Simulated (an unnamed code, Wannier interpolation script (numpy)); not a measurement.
# LaZn: intrinsic spin Hall effect, part 2 of 2

Wanted: a Wannier model of LaZn with spin–orbit coupling and its spin Hall conductivity.

unnamed code; PBE, plane waves, spinors with spin–orbit coupling; Wannier interpolation.

So far. Step 2 (The state with spin–orbit coupling): The run, held to time reversal, converged; its Fermi energy lies at 10.74 eV on this program's zero.

## 4. Sums over the zone

Level of this step: Wannier interpolation of PBE plane-wave DFT on spinors with spin-orbit coupling, PAW potentials; rigid bands, intrinsic parts (Wannier interpolation script (numpy)).

The spin Berry curvature peaks sharply where spin–orbit coupling splits states near the Fermi energy, so the sum is repeated on finer meshes, and a temperature smooths the occupation step.

A script picks the subspace from the projections, lowers the spread by a short descent, and takes spin and orbital operators from the orthonormalised projections. Pairs of states closer than 0.02 eV are damped in the spin and orbital sums (the key broadening serves the optics alone). Meshes are rounded to multiples of the Wannier mesh, and the results are averaged over the point group, which imposes its zeros and equalities. The tops of the windows are set anew from the energies on the Wannier mesh. The key l_leaves_out drops the listed p shells from the orbital operator. 

berry.in reads:

```
seed = w
model = projections
fermi_energy = 10.74026
temperature = 300
threads = 4
electrons = 15
meshes = 20 20 20  44 44 44  68 68 68
reduce_mesh = true
outer_window = 3.49 34.90
frozen_window = 3.49 13.74
subspace_iterations = 15
spread_steps = 150
start = atomic
l_leaves_out = 2 6  # p shells of the metals
broadening = 0.2
bands_file = bands.tsv
path = 0 0 0  0 0.5 0  0.5 0.5 0  0 0 0  0.5 0.5 0.5  0 0.5 0
check_window = 1.5
```

On the command line:

```sh
$ python berry.py berry.in
```

Log:

```text
Wannier interpolation of Berry-phase quantities

 bands 88, functions 50, k-points 64 (4 4 4), neighbours 6
 states in the outer window: 66 to 78; frozen: 30 to 36
 subspace: Omega_I = 48.4936 A^2 after 15 iterations; least singular value of the projections 5.27e-02; spread descent 150 steps; share on the trial orbitals 0.9942
 total spread 62.9459 A^2
   n      centre (A)                     spread (A^2)
   1    0.9423    1.7297    1.9608     2.0698
   2    2.0115    0.9303    1.7953     2.1012
   3    1.5472    1.6537    1.0636     1.9806
   4    2.0916    1.5653    2.7044     2.0013
   5    2.7224    1.6141    2.0595     1.9691
   6    1.0342    1.5280    1.7572     1.9811
[...]
sums are averaged over 96 operations of the point group (48 with time reversal)
 Fermi level of the model for 15 electrons at 300 K: 10.7834 eV (+43 meV from the typed one)

 bands on the path within 1.5 eV of the Fermi level: miss against the run's own, r.m.s. 16.5 meV, largest 75 meV (836 levels)
 model ready after 35 s

 anomalous Hall conductivity at the Fermi level (S/cm)
   mesh            T = 0: yz          zx          xy    |  T: yz          zx          xy       seconds   points summed
   20   20   20          0.0         0.0         0.0  |         0.0         0.0         0.0      13.2      8000
   44   44   44          0.0         0.0         0.0  |         0.0         0.0         0.0       6.0      3584
   68   68   68          0.0         0.0         0.0  |         0.0         0.0         0.0      17.4     10560
 mesh 20 20 20: spin Hall z:xy x:yz y:zx     446.2     446.2     446.2; orbital    2963.1    2963.1    2963.1; Nernst   0.000   0.000   0.000
 mesh 44 44 44: spin Hall z:xy x:yz y:zx     429.6     429.6     429.6; orbital    2947.2    2947.2    2947.2; Nernst   0.000   0.000   0.000
 mesh 68 68 68: spin Hall z:xy x:yz y:zx     432.3     432.3     432.3; orbital    2952.3    2952.3    2952.3; Nernst   0.000   0.000   0.000
 largest part removed by the averaging on the shifted mesh 20 20 20 (noise of model and mesh): ahc 23, shc 38, ohc 52

 at the Fermi level, T = 300 K: states below 14.999, density of states 1.965 /eV a cell
[...]
plasma energies xx yy zz (eV):    4.684    4.684    4.684
[...]
spin Hall conductivity ((hbar/e) S/cm); rows current, columns field
   x         0.0        0.0        0.0
             0.0        0.0      432.3
             0.0     -432.3        0.0
   y         0.0        0.0     -432.3
             0.0        0.0        0.0
           432.3        0.0        0.0
   z         0.0      432.3        0.0
          -432.3        0.0        0.0
             0.0        0.0        0.0
 orbital (atom-centred) Hall conductivity ((hbar/e) S/cm); rows current, columns field
   x         0.0        0.0        0.0
             0.0        0.0     2952.3
             0.0    -2952.3        0.0
   y         0.0        0.0    -2952.3
             0.0        0.0        0.0
          2952.3        0.0        0.0
   z         0.0     2952.3        0.0
         -2952.3        0.0        0.0
             0.0        0.0        0.0
[...]
done after 72 s
```

The job ended after 72 s (4 threads of Arm Neoverse V1, shared host; peak memory 0.52 GiB; 3.1 min of CPU time).

Counting electrons on the dense mesh moves the Fermi energy by +43 meV from the typed one; the mesh and smearing of the self-consistent run and the miss of the model all enter. All sums of the script use the moved value.

The model follows the run's bands within 1.5 eV of the Fermi energy to 17 meV r.m.s. and 75 meV at worst, inside the 50 and 400 meV that were set as limits.

Wannier model against the run's bands. Electronic bands along the path, in eV, zero at the Fermi level of the self-consistent run; # counts the bands kept:

```
point     #2     #3     #4     #5     #6     #7     #8    #9
    Γ  -5.99  -0.37  -0.37  -0.37  -0.37   1.67   1.67  1.67
    X  -3.25  -2.50  -2.50   0.13   0.13   1.15   1.15  1.24
    M  -4.16   0.38   0.38   0.42   0.42   0.62   0.62  1.71
    Γ  -5.99  -0.37  -0.37  -0.37  -0.37   1.67   1.67  1.67
    R  -2.06  -2.05  -2.05  -2.05  -2.05  -1.54  -1.54  1.83
    X  -3.25  -2.50  -2.50   0.13   0.13   1.15   1.15  1.24
```

The same for DFT:

```
point     #2     #3     #4     #5     #6     #7     #8    #9
    Γ  -5.99  -0.37  -0.37  -0.37  -0.37   1.67   1.67  1.67
    X  -3.25  -2.50  -2.50   0.13   0.13   1.15   1.15  1.24
    M  -4.16   0.38   0.38   0.42   0.42   0.62   0.62  1.71
    Γ  -5.99  -0.37  -0.37  -0.37  -0.37   1.67   1.67  1.67
    R  -2.06  -2.05  -2.05  -2.05  -2.05  -1.54  -1.54  1.83
    X  -3.25  -2.50  -2.50   0.13   0.13   1.15   1.15  1.24
```

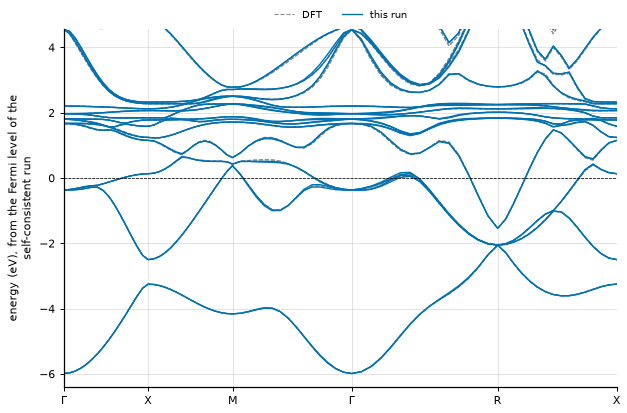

Electronic bands along the path; dashed: DFT.

On the meshes from coarse to fine the spin Hall component z:xy at 300 K reads 446, 430 and 432 (hbar/e) S/cm. The last step changes it by under 1 %, so at the Fermi energy the sum has settled for this model.

T = 300 K, mesh [68, 68, 68]. The spin Hall conductivity, z:xy = x:yz = y:zx by shift of the Fermi energy, zero at the neutral filling:

| shift of the Fermi energy (eV) | spin Hall conductivity, z:xy = x:yz = y:zx ((hbar/e) S/cm) |
| --- | --- |
| -1.50 | 12 |
| -1.25 | 28.2 |
| -1.00 | 183 |
| -0.75 | 268 |
| -0.50 | 310 |
| -0.25 | 423 |
| 0.00 | 432 |
| 0.25 | 74.3 |
| 0.50 | -44.1 |
| 0.75 | -79.8 |
| 1.00 | -134 |
| 1.25 | 18.4 |
| 1.50 | 390 |

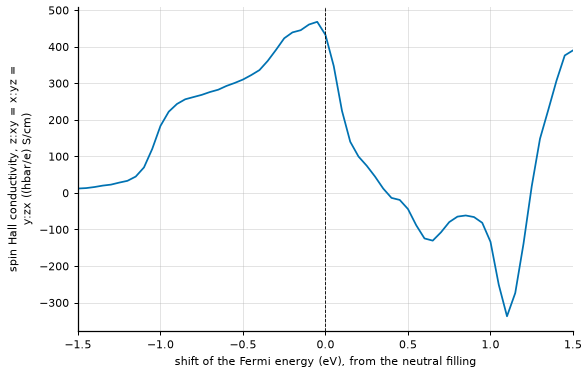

Spin Hall conductivity, z:xy = x:yz = y:zx against shift of the Fermi energy.

Lorentzian half width 0.2 eV; sound only where both levels lie in the frozen window. Table of interband conductivity, Re xx = Re yy = Re zz by photon energy:

| photon energy (eV) | interband conductivity, Re xx = Re yy = Re zz (S/cm) |
| --- | --- |
| 0.0000 | 1754 |
| 0.2500 | 2074 |
| 0.5000 | 2560 |
| 0.7500 | 3310 |
| 1.0000 | 4424 |
| 1.2500 | 5260 |
| 1.5000 | 5443 |
| 1.7500 | 5485 |
| 2.0000 | 5466 |
| 2.2500 | 4487 |
| 2.5000 | 3584 |
| 2.7500 | 3304 |
| 3.0000 | 3313 |
| 3.2500 | 3331 |
| 3.5000 | 3301 |
| 3.7500 | 3418 |
| 4.0000 | 3748 |
| 4.2500 | 4111 |
| 4.5000 | 4164 |
| 4.7500 | 3876 |
| 5.0000 | 3703 |
| 5.2500 | 3730 |
| 5.5000 | 3798 |
| 5.7500 | 3512 |
| 6.0000 | 3160 |

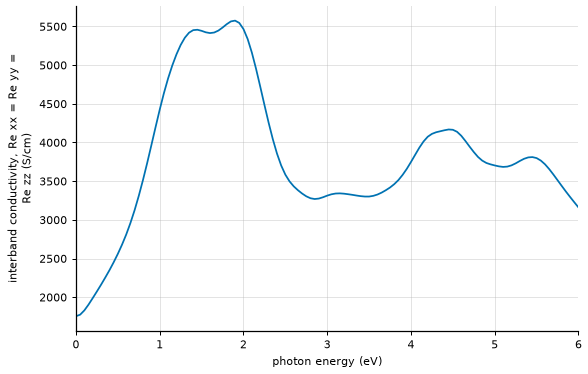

Interband conductivity, Re xx = Re yy = Re zz against photon energy.

## 5. By hand

The volume an atom is 26.37 Å³, and its cube root, d = 2.98 Å, serves as a length scale. One conductance quantum over that length gives (e²/h)/d = 3.874×10⁻⁵ S / 2.98×10⁻⁸ cm = 1300 S/cm. The computed 432 (ħ/e) × S/cm is 0.33 of that. For a sample with a resistivity of 50 μΩ cm (σ = 2×10⁴ S/cm, a value assumed for the example) the spin Hall angle, θ = (2e/ħ) σ_s/σ, would be 2 × 432/20000 = 4.3 %; authors who leave out the factor 2 quote half of that.

## 6. Outcome

* spin Hall conductivity z:xy (spin:current,field) at 300 K: 432 (hbar/e) S/cm
* Wannier functions: 50, miss along the path 17 meV r.m.s. near the Fermi energy

What this shows: The spin Hall conductivity z:xy is 432 (hbar/e) S/cm, a sizeable value. Within ±1.0 eV this spin Hall component is largest in size, about 468, with the Fermi energy shifted by -0.05 eV, and it changes sign in that range; away from zero shift the mesh wasn't checked. Only the intrinsic part is computed; wherever there are carriers, scattering adds side-jump and skew parts of either sign.

[Logs and program files are shortened in this print: banners, set-up blocks, solver, clock and traceback lines can be left out without a mark of their own.]

[Logs are printed without paths, hosts, clocks, repeated set-up lines and the standing remarks that a program may print on its own settings, such as how far it seeks lower states.]

[Hosts, paths, dates, database ids (printed as entryN), source tags and the programs' standing remarks are cut or masked in the printed files.]

[Where a cell is said to come from a database of computed structures, the database is the Materials Project.]

[Lattice constants of own cells that a recipe calls measured were typed without a cited source.]
